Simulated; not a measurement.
GaGe

Input

```
crystal:
  lattice:
    - [0.0, 2.897844, 2.897844]
    - [2.897844, 0.0, 2.897844]
    - [2.897844, 2.897844, 0.0]
  atoms:
    - { symbol: Ge, position: [0.0, 0.0, 0.0] }
    - { symbol: Ga, position: [0.25, 0.25, 0.25] }
hamiltonian:
  xc: pbesol
  pseudopotentials: { kind: paw_fr }
magnetization:
  noncollinear: true
  spin_orbit: true
kpoints:
  mp_grid: { grid: [8, 8, 8] }
  band_path:
    path:
      - [[0.0, 0.0, 0.0], [0.5, 0.0, 0.5], [0.5, 0.25, 0.75], [0.375, 0.375, 0.75], [0.0, 0.0, 0.0], [0.5, 0.5, 0.5], [0.625, 0.25, 0.625], [0.5, 0.25, 0.75], [0.5, 0.5, 0.5], [0.375, 0.375, 0.75]]
      - [[0.625, 0.25, 0.625], [0.5, 0.0, 0.5]]
    npoints: 14
scf:
  occupations: { method: fermi_dirac, width: 0.05 }
  n_extra_bands: 6
output:
  forces: true
  stress: true
  eigenvalues: true
  fatbands: false
  write_density: true
  write_potential: true
  elf: true
  volumetric_format: npy
```

Run with:

```sh
dft run input.yaml --threads 2 --pin off --max-ram 5632MiB --backend cpu --events-out ev --progress --plain --runs-dir out
```

Below, planes, directions and counts refer to the conventional cell (a = 5.80 Å, b = 5.80 Å, c = 5.80 Å, α = 90.00°, β = 90.00°, γ = 90.00°).

Space group F-43m; a structure from a database of computed crystals, not necessarily the ambient phase; computed pressure about −2 GPa in this cell.

These are results of Kohn-Sham DFT of a periodic cell, PBEsol, spin-orbit coupling, built-in PAW, not measurements.

In a PAW calculation such maps are meaningful between the atoms, not at the nuclei.

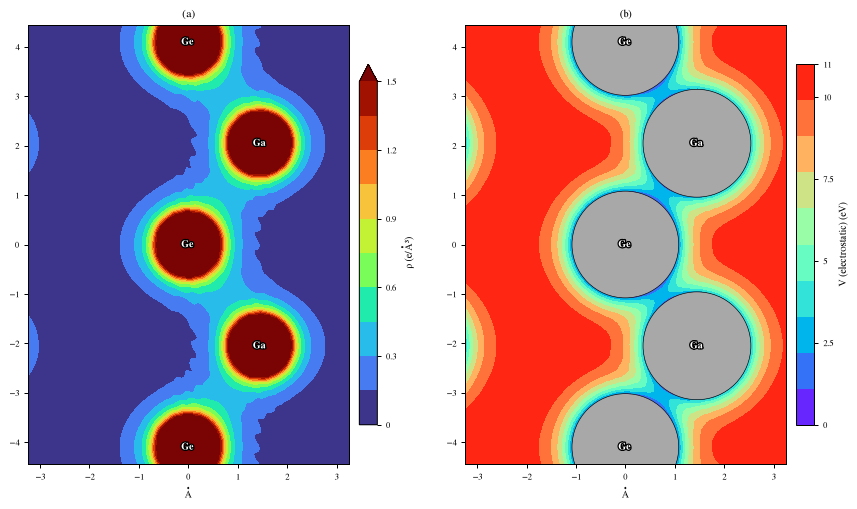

Figure 1. (a) valence charge density (pseudo); (b) electrostatic potential energy of an electron on the (011) plane of the conventional cell. Grey discs cover the atomic cores in the potential map.

> Read the bonding off the picture.

The plane passes through Ge and Ga nuclei.
Ga–Ge (2.51 Å): ρ is about 0.4 e/Å³ halfway.
Between the atoms the lowest density in this plane is 0.02 e/Å³.
Outside the cores the potential energy rises away from the atoms and is highest about 2.5 Å from the nearest atoms; its zero is arbitrary.

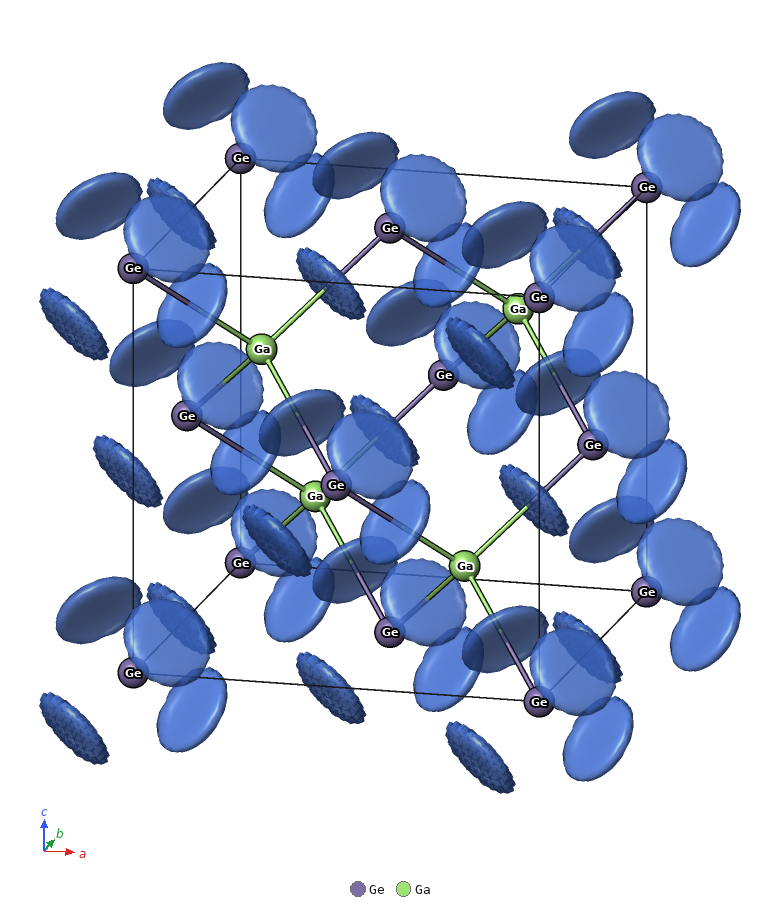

Figure 2. Isosurface of the ELF at 0.6 (blue), seen slightly off an axis. Core shells and regions of very low density are left out. Sticks mark near contacts.

> What do the ELF domains correspond to?

The surface consists of 16 regions between bonded Ga–Ge atoms, counted in one cell of 8 atoms. Any copies at cell faces, edges or corners count once. Profiles from the grid: Ga–Ge (2.51 Å): the ELF peaks at about 0.65 between the atoms.

> Does the calculation make it a metal, or give it a gap?

It is gapless in this calculation (a metal or semimetal).

Run time: the PBEsol band structure with spin-orbit coupling behind this (2 atoms in its input) took 12 s (wall time) on 2 threads of Intel Xeon Platinum 8375C (Ice Lake), with a peak memory of 0.63 GiB. The host was shared, so the time is rough. The program was a development build.
